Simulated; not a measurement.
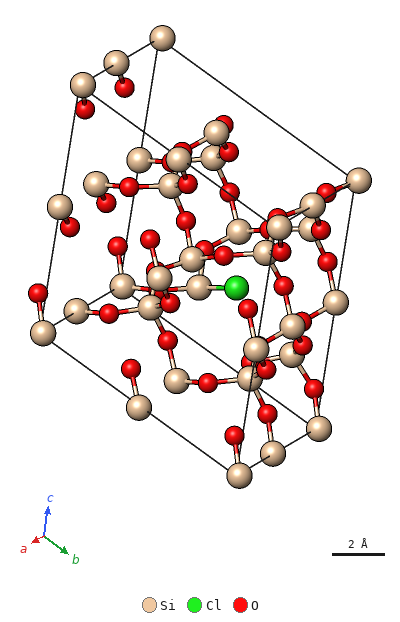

*The structure as given in the input (ball-and-stick view of the cell of the calculation, seen slightly off an axis). An atom can appear more than once, as a periodic image.*

Near neighbours in the periodic cell (some may lie outside the picture): Si has 4 O at 1.61 to 1.65 Å; Si has 3 O at 1.65 to 1.67 Å; Si has 1 Cl at 2.07 Å and 3 O at 1.62 to 1.63 Å; Cl has 1 Si at 2.07 Å; O has 2 Si at 1.61 to 1.67 Å.

Single-point calculation, with input and output: Si16ClO31 (charge +1) (part 1 of 2)

The run: single-point calculation of Si16ClO31 (defect cell, 48 atoms in the cell, total charge +1). Method and program: DFT PBE, scalar-relativistic, plane waves, PAW, spin-polarised.

The structure derives from an entry of the Crystallography Open Database.

**Input**
```yaml
crystal:
  lattice:
    - [9.4962, 0.0, 0.0]
    - [0.0, 9.4962, 0.0]
    - [-4.7481, -4.7481, 7.488]
  atoms:
    - { symbol: Si, position: [0.0278044639, 0.0247163844, 0.0203093797] }
    - { symbol: Si, position: [-0.0009997415, -0.0004805369, 0.5090722637] }
    - { symbol: Si, position: [0.5010772503, -0.0152503859, 0.498623038] }
    - { symbol: Si, position: [0.5267885132, -0.0033521974, -0.0015963661] }
    - { symbol: Si, position: [-0.0034115426, 0.504879284, 0.5104117954] }
    - { symbol: Si, position: [-0.0350795701, 0.4957377986, -0.0211142892] }
    - { symbol: Si, position: [0.4928067199, 0.4934996299, -0.003969431] }
    - { symbol: Si, position: [0.5100679567, 0.480435018, 0.482082059], spin: 0.11 }
    - { symbol: Si, position: [0.084208233, 0.3922236626, 0.2373054794], spin: 0.2 }
    - { symbol: Si, position: [0.1161254046, 0.3737865619, 0.7550169639] }
    - { symbol: Si, position: [0.5999607168, 0.360120818, 0.7262594895] }
    - { symbol: Si, position: [0.6364099757, 0.3673268034, 0.2466172835] }
    - { symbol: Si, position: [0.1519636744, 0.8838469801, 0.7689125578] }
    - { symbol: Si, position: [0.1157119282, 0.8760459212, 0.2497819903] }
    - { symbol: Si, position: [0.6229194225, 0.867893522, 0.2453934322] }
    - { symbol: Si, position: [0.6544397088, 0.8591639047, 0.7525915845] }
    - { symbol: Cl, position: [0.2600400033, 0.6220206423, 0.4002871809], spin: 0.09 }
    - { symbol: O, position: [0.3034687829, 0.5013764837, 0.8869358001] }
    - { symbol: O, position: [0.7819948886, 0.4940997794, 0.8448015715] }
    - { symbol: O, position: [0.8147375295, 0.5122386132, 0.3811894715] }
    - { symbol: O, position: [0.340480617, 0.9906555009, 0.8605219719] }
    - { symbol: O, position: [0.3101064544, 0.9817877322, 0.3850044091] }
    - { symbol: O, position: [0.8089773762, 0.9973876182, 0.3906952149] }
    - { symbol: O, position: [0.8379008324, 0.9893133942, 0.8665574172] }
    - { symbol: O, position: [0.1285464809, 0.2236035586, 0.136730487], spin: 0.2 }
    - { symbol: O, position: [0.122112997, 0.1881140559, 0.6325912602] }
    - { symbol: O, position: [0.6173963155, 0.1754824671, 0.6183281391] }
    - { symbol: O, position: [0.6491015473, 0.1863855614, 0.1201515806] }
    - { symbol: O, position: [0.1310755366, 0.6871921804, 0.6488724248] }
    - { symbol: O, position: [0.0864083175, 0.6847802123, 0.102179343] }
    - { symbol: O, position: [0.6221045526, 0.6795664406, 0.1187327096] }
    - { symbol: O, position: [0.6507416406, 0.6681698445, 0.6309498538], spin: 0.2 }
    - { symbol: O, position: [0.0476193835, 0.3768350137, 0.3722742404], spin: 0.2 }
    - { symbol: O, position: [0.0441333101, 0.3724615559, 0.8727928793] }
    - { symbol: O, position: [0.5388098472, 0.3657909204, 0.8545067483] }
    - { symbol: O, position: [0.5868032489, 0.3490851569, 0.3734277033], spin: 0.07 }
    - { symbol: O, position: [0.1217007738, 0.9164612173, 0.9261723397] }
    - { symbol: O, position: [0.0460491892, 0.8740142988, 0.3683869166] }
    - { symbol: O, position: [0.5468357156, 0.8588931855, 0.3565149544] }
    - { symbol: O, position: [0.600714048, 0.8699331057, 0.8883799086] }
    - { symbol: O, position: [-0.0588734375, 0.4233175964, 0.0892258949], spin: 0.2 }
    - { symbol: O, position: [-0.0093141058, 0.4320051525, 0.6248969394] }
    - { symbol: O, position: [0.4740046307, 0.4119561162, 0.5900339766], spin: 0.2 }
    - { symbol: O, position: [0.5029158029, 0.4260233365, 0.1215643615] }
    - { symbol: O, position: [0.0161817541, 0.9378161417, 0.6405153698] }
    - { symbol: O, position: [0.0211285233, 0.9704063912, 0.148524182] }
    - { symbol: O, position: [0.5136345025, 0.9386419638, 0.1217936707] }
    - { symbol: O, position: [0.5245998905, 0.9221418012, 0.6304733632] }
magnetization:
  spin_polarized: true
total_charge: 1
basis:
  ecutwfc: 420
  fft_grid_basis: typed
kpoints:
  mp_grid: { grid: [2, 2, 2] }
hamiltonian:
  xc: pbe
  pseudopotentials: { kind: paw }
scf:
  occupations: { method: gaussian, width: 0.05 }
output:
  forces: true
  stress: false
  eigenvalues: true
  bader: true
  write_density: true
  volumetric_format: npy
  populations: true
```

Run as:
```bash
dft run input.yaml --threads 4 --pin off --max-ram 10240MiB --backend cpu --events-out ev --progress --plain --runs-dir out
```

**What the program printed**
```
Engine: dft, aarch64-unknown-linux-gnu
Pseudopotentials: kind: paw
Pseudopotential: Si, paw, valence charge 4, recommended cutoff 420 eV (normal), Si.paw
Pseudopotential: Cl, paw, valence charge 7, recommended cutoff 420 eV (normal), Cl.paw
Pseudopotential: O, paw, valence charge 6, recommended cutoff 420 eV (normal), O.paw
Functional definition: PBE
  parameter kappa = 0.804
  parameter beta = 0.06672455060314922
  exchange = pbe_x(kappa = kappa, mu = beta*pi^2/3)
  correlation = pbe_c(beta = beta)
Crystal: 48 atoms, lattice volume = 675.251 Å³
Basis set: ecut = 420 eV, 13185 PW (Γ), exchange–correlation on 128×128×144 points (8 copies of the dense FFT grid, shifted against one another)
Bands: 177, of which v1, the nominal top of the filled ones, is band 128 counted from 1 (127 counted from 0)
Symmetry: 1 space group operations
Space group: P1 (ITA 1), of the structure as read, at distance tolerance 8.8e-5 Å
Magnetic group: BNS 1.1 (UNI 1), of the structure as read, at distance tolerance 8.8e-5 Å
k-points: 8
Non-local potential: Si, projectors of the file, l = 0: 2, l = 1: 2, l = 2: 2
Non-local potential: Cl, projectors of the file, l = 0: 2, l = 1: 2, l = 2: 2
Non-local potential: O, projectors of the file, l = 0: 2, l = 1: 2, l = 2: 1
PAW form: soft (Blöchl's): semilocal exchange-correlation on the pseudo side does not see the compensation charge
PAW one-centre angular grid: Si, 110 points (default); XC on 64 Gauss nodes
PAW one-centre angular grid: Cl, 110 points (default); XC on 64 Gauss nodes
PAW one-centre angular grid: O, 110 points (default); XC on 64 Gauss nodes
Initial density: superposition of atomic densities (chi_scale 0.1, normalization cell, long waves kept (reshape's long-wave potential 0.22 eV rms))
Starting moments: Σ|m| = 1.47 μB on 9 of 48 sites
Initial wavefunctions: pseudopotential atomic-orbital guess
Functional: x = pbe(κ = 0.804, μ = 0.2195149727645171), c = pbe(β = 0.06672455060314922)
SCF iter   1: F=—  HF=-28927.358585 eV  |F-HF|=—  |Δ(HF+E_count)|=         —  Δρ=6.51e-2 (↑6.17e-2 ↓6.51e-2)  dr2=1.01e2  dr2_m=1.71e-1  M=0.000 μB ∫|m|=0.172 μB  β_m=0.30  ethr=3.10e-3  ⟨swp⟩=6.1  Hψ=12693  notcnv=0  defer=228
preconditioner: auto → Resta (q_TF=auto, 2.321 Å⁻¹)  ε∞=2.7  [insulator: Δε(μ)=4.492 eV  Ē_g=17.611 eV  σ=0.050 eV  W_gap=1.00  n_scr=144 (ndim 8)  ℏωp=22.9 eV  f_vac=0.086  D(μ)=0.00/eV (n_scr^D=0)  ε∞_Penn≈2.7]
spin=Collinear: Resta preconditioning applied to the charge; magnetization (m = ρ↑ − ρ↓) channel mixes plain (no charge-response kernel on spin).
SCF iter   2: F=—  HF=-28902.543866 eV  |F-HF|=—  |Δ(HF+E_count)|=    2.48e1  Δρ=2.90e-2 (↑2.73e-2 ↓2.90e-2)  dr2=2.05e1  dr2_m=8.84e-2  M=0.000 μB ∫|m|=0.133 μB  β_m=0.30  ethr=3.10e-3  ⟨swp⟩=3.0  Hψ=5476  notcnv=0  defer=702
SCF iter   3: F=—  HF=-28898.016129 eV  |F-HF|=—  |Δ(HF+E_count)|=    4.53e0  Δρ=1.57e-2 (↑1.57e-2 ↓1.52e-2)  dr2=2.86e0  dr2_m=4.67e-2  M=0.000 μB ∫|m|=0.106 μB  β_m=0.30  ethr=3.10e-3  ⟨swp⟩=3.0  Hψ=5199  notcnv=0  defer=708
SCF iter   4: F=—  HF=-28897.901523 eV  |F-HF|=—  |Δ(HF+E_count)|=   1.15e-1  Δρ=3.20e-3 (↑2.23e-3 ↓3.20e-3)  dr2=1.15e-1  dr2_m=2.44e-2  M=0.000 μB ∫|m|=0.082 μB  β_m=0.30  ethr=1.12e-3  ⟨swp⟩=4.0  Hψ=4912  notcnv=0  defer=708
SCF iter   5: F=—  HF=-28897.934245 eV  |F-HF|=—  |Δ(HF+E_count)|=   3.27e-2  Δρ=1.99e-3 (↑1.82e-3 ↓1.99e-3)  dr2=3.05e-2  dr2_m=1.31e-2  M=0.000 μB ∫|m|=0.066 μB  β_m=0.30  ethr=4.50e-5  ⟨swp⟩=2.0  Hψ=3440  notcnv=0  defer=708
SCF iter   6: F=—  HF=-28897.961851 eV  |F-HF|=—  |Δ(HF+E_count)|=   2.76e-2  Δρ=1.27e-3 (↑1.27e-3 ↓1.18e-3)  dr2=6.78e-3  dr2_m=7.13e-3  M=0.000 μB ∫|m|=0.050 μB  β_m=0.30  ethr=1.19e-5  ⟨swp⟩=2.0  Hψ=3676  notcnv=0  defer=708
SCF iter   7: F=—  HF=-28897.972387 eV  |F-HF|=—  |Δ(HF+E_count)|=   1.05e-2  Δρ=8.28e-4 (↑8.00e-4 ↓8.28e-4)  dr2=7.55e-4  dr2_m=3.89e-3  M=0.000 μB ∫|m|=0.039 μB  β_m=0.30  ethr=2.65e-6  ⟨swp⟩=2.0  Hψ=3636  notcnv=0  defer=708
Mixer restart at iter 7: flushing history
spin-set hold released at iteration 7 (site moments contracting): the magnetisation degrees of freedom join the quasi-Newton model from the next iteration; the mixer history was flushed
SCF iter   8: F=—  HF=-28897.973459 eV  |F-HF|=—  |Δ(HF+E_count)|=   1.07e-3  Δρ=6.10e-4 (↑5.95e-4 ↓6.10e-4)  dr2=3.76e-4  dr2_m=2.14e-3  M=0.000 μB ∫|m|=0.031 μB  β_m=0.65  ethr=2.95e-7  ⟨swp⟩=2.4  Hψ=3045  notcnv=0  defer=708
SCF iter   9: F=—  HF=-28897.974947 eV  |F-HF|=—  |Δ(HF+E_count)|=   1.49e-3  Δρ=4.81e-5 (↑4.81e-5 ↓4.60e-5)  dr2=2.18e-5  dr2_m=9.39e-6  M=0.000 μB ∫|m|=0.005 μB  β_m=0.69  ethr=1.47e-7  ⟨swp⟩=2.0  Hψ=4172  notcnv=0  defer=708
SCF iter  10: F=—  HF=-28897.975562 eV  |F-HF|=—  |Δ(HF+E_count)|=   6.15e-4  Δρ=2.12e-5 (↑2.04e-5 ↓2.12e-5)  dr2=6.24e-6  dr2_m=1.17e-6  M=0.000 μB ∫|m|=0.002 μB  β_m=0.70  ethr=8.53e-9  ⟨swp⟩=2.0  Hψ=4861  notcnv=0  defer=708
SCF iter  11: F=—  HF=-28897.975566 eV  |F-HF|=—  |Δ(HF+E_count)|=   3.90e-6  Δρ=8.54e-6 (↑8.54e-6 ↓7.90e-6)  dr2=1.30e-6  dr2_m=1.18e-7  M=0.000 μB ∫|m|=0.001 μB  β_m=0.68  ethr=2.44e-9  ⟨swp⟩=2.0  Hψ=4051  notcnv=0  defer=708
SCF iter  12: F=—  HF=-28897.975566 eV  |F-HF|=—  |Δ(HF+E_count)|=   5.17e-7  Δρ=1.88e-6 (↑1.76e-6 ↓1.88e-6)  dr2=8.89e-8  dr2_m=7.35e-9  M=0.000 μB ∫|m|=0.000 μB  β_m=0.72  ethr=3.91e-11  ⟨swp⟩=16.1  Hψ=20798  notcnv=0
SCF iter  13: F=—  HF=-28897.975566 eV  |F-HF|=—  |Δ(HF+E_count)|=   9.77e-8  Δρ=8.66e-7 (↑8.66e-7 ↓7.46e-7)  dr2=1.38e-8  dr2_m=7.16e-10  M=0.000 μB ∫|m|=0.000 μB  β_m=0.72  ethr=3.47e-11  ⟨swp⟩=5.0  Hψ=8914  notcnv=0
SCF iter  14: F=—  HF=-28897.975566 eV  |F-HF|=—  |Δ(HF+E_count)|=   7.87e-9  Δρ=3.94e-7 (↑3.47e-7 ↓3.94e-7)  dr2=2.50e-9  dr2_m=2.92e-10  M=0.000 μB ∫|m|=0.000 μB  β_m=0.71  ethr=5.38e-12  ⟨swp⟩=3.8  Hψ=7597  notcnv=0
SCF iter  15: F=-28897.975566 eV  HF=-28897.975566 eV  |F-HF|=1.06e-10  |Δ(HF+E_count)|=   1.30e-9  Δρ=1.35e-7 (↑1.18e-7 ↓1.35e-7)  dr2=2.59e-10  dr2_m=4.62e-11  M=0.000 μB ∫|m|=0.000 μB  ethr=1.00e-12  ⟨swp⟩=2.4  Hψ=5454  notcnv=0
SCF 1 converged in 15 iterations: F = -28897.975566 eV  dr2 = 2.59e-10
  greatest PAW one-centre occupation: 0.915 electrons in one spin orbital (limit 2), on the Cl atom at site 16 (counted from 0), in its partial waves of l = 0
```

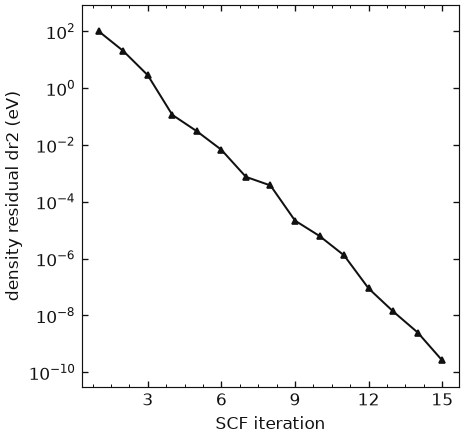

*Convergence of the self-consistent field: density residual dr2 against the SCF iteration.*

The residual falls at every step.

```
WARN: the starting moments were not kept: the SCF closed with an absolute magnetisation of 1.1e-5 μB, where they sum to 1.47 μB in size (9 sites). That is at most 0.1 of that sum. Measured as dr2_m measures the in/out step, that magnetisation stands 1.2e-11 eV from none, at or under the dr2_threshold of 1.0e-7 eV: it is no larger than a step whose dr2_m would equal this threshold. The system may hold no moment; this SCF shows only that its start led to no more than that. To try another start: raise the starting moments (crystal.atoms[].spin, magnetization.per_species, magnetization.initial_magnetization, or on a non-collinear deck that types none of these the spinor_matrix: blocks that start its atoms; where the total moment is fixed, keep their sum and leave initial_magnetization as it is; typed ones take the place of any that the run laid by itself, positive ones on a crystal's lanthanoids without a Hubbard term where scf.initial_density.shell_occupations: [] is typed) or, if the notice of its spin-set hold's release reads "site moments contracting" or "site moments show no strong build", lengthen the hold (scf.mixing.spin_hold: { on: { confirm: 4 } }). Each may lead to a state that holds a moment. A second SCF, from the converged charge density, with the starting moments and any scf.initial_density.shell_occupations laid on it anew, would have followed, and was not run: the deck does not ask for one (magnetization.retry_lost_moments is false, the default). To let it run, set magnetization.retry_lost_moments: true and run the deck again, where that key's refused combinations let it; where memory then withholds it, that run's warning says so.
SCF converged after 15 iterations
Magnetization: 0.0000 μB (128.0000 up, 128.0000 down)
Absolute magnetization: 0.0000 μB (∫|ρ↑−ρ↓|, with the PAW one-centre terms)
Spin contamination: 0.0000 ħ² per cell (⟨S²⟩ above its minimum at these occupations)
Per-site moments (μB) at R_I (Å): [(5.273200379149168e-8, 0.6685071891509352), (5.91857295161238e-10, 0.668061427108309), (-1.201390048072787e-9, 0.6662140421174756), (4.854427823454183e-10, 0.6704318189561784), (5.53693273602138e-8, 0.6666849417859605), (5.7969505756585234e-8, 0.6657510957640056), (-8.011880084231777e-10, 0.6708625503122899), (1.0655199205125047e-7, 0.6824016542673447), (3.765108938214063e-8, 0.6673682127171342), (7.497661858640837e-10, 0.6708027679687449), (4.6161643463306226e-8, 0.670191734019479), (2.053353210654226e-8, 0.6720744622132714), (7.243081295850865e-10, 0.6689084504347864), (-1.298980157279844e-10, 0.6658880513826125), (3.40359505731664e-10, 0.6690938915480639), (4.317028720362894e-8, 0.6715241492165834), (1.0987719813428139e-7, 0.8529308384129402), (-4.422449101930686e-9, 0.6711179884467221), (4.406582553898343e-8, 0.6657510957640056), (2.9702005345672367e-8, 0.6705998694654275), (-4.010115841769005e-9, 0.6705862330314092), (-4.174146570667418e-9, 0.6658880513826125), (-8.477864062773311e-10, 0.668061427108309), (5.8097972799856765e-8, 0.6692970093732339), (-8.979734896575612e-7, 0.6698963623000974), (-2.312684563397916e-9, 0.6708027679687449), (2.633299736406919e-8, 0.6696858766895998), (8.49539130345668e-9, 0.6735294099113275), (1.5223971509266253e-8, 0.6666849417859605), (3.1446207040573837e-8, 0.6700828679352334), (-2.999689730662192e-9, 0.6728829701800063), (-7.149849845989217e-7, 0.6717513675204997), (-8.399104344117609e-7, 0.6673682127171342), (2.1559415197513784e-8, 0.671427338059129), (2.466652952004661e-8, 0.6708625503122899), (-2.1859187041413175e-7, 0.6720744622132714), (2.0422021718850898e-8, 0.6685071891509352), (-1.115450026036541e-8, 0.6685662233660662), (-5.4524160734905456e-9, 0.6690938915480639), (1.77612359185162e-8, 0.6704318189561784), (-8.662213319761684e-7, 0.6722717348660705), (2.1975077293239022e-8, 0.6678440155342917), (-1.0134725133672612e-6, 0.670191734019479), (6.606554934971077e-9, 0.6722832901658176), (-2.4505118495922734e-9, 0.6709230410966424), (2.0328544764670527e-8, 0.6699906590838955), (-1.1662492881449682e-9, 0.6707727964650144), (3.5798036481753614e-8, 0.668541765196334)]
Free energy (F): -28897.975566 eV
Harris-Foulkes:  -28897.975566 eV  (|F-HF|=1.06e-10)
Internal energy: -28897.975566 eV  (E = F + TS)
E sigma→0 (E₀):  -28897.975566 eV
Fermi energy:    2.789377 eV
--- Per-component energies (eV) ---
  E_band       = -1298.271296
  E_kinetic    = 6392.255759
  E_local      = -17010.969806  (includes V_loc(G=0)·N_el)
  E_nonlocal   = 1897.789769
  E_hartree    = 6203.429964
  E_xc         = -3289.809190
  E_vxc        = -3805.970750  (∫ρ·V_xc dr)
  E_paw        = -13793.575830  (= ΣΔE_a)
  E_vpaw       = -1178.315347  (= ΣTr[D̂ρ^β])
  E_aug_tail   = 0.079860  (compensation charges beyond the density's cutoff)
  E_ewald      = -9297.176092
  E_smearing   = -0.000000  (= −TS)
  E_closure    = 0.000000  (closes the sum)
  E_deformation_potential = 10.835738  (in the stress; not in F)
  Σ components = -28897.975566   (vs F -28897.975566, Δ=0.00e0)
```

The run behind this (48 atoms in its input) took 3 min of wall time on 4 threads of Arm Neoverse V2, with a peak memory of 3.3 GiB. The host was shared, and the program was a development build.
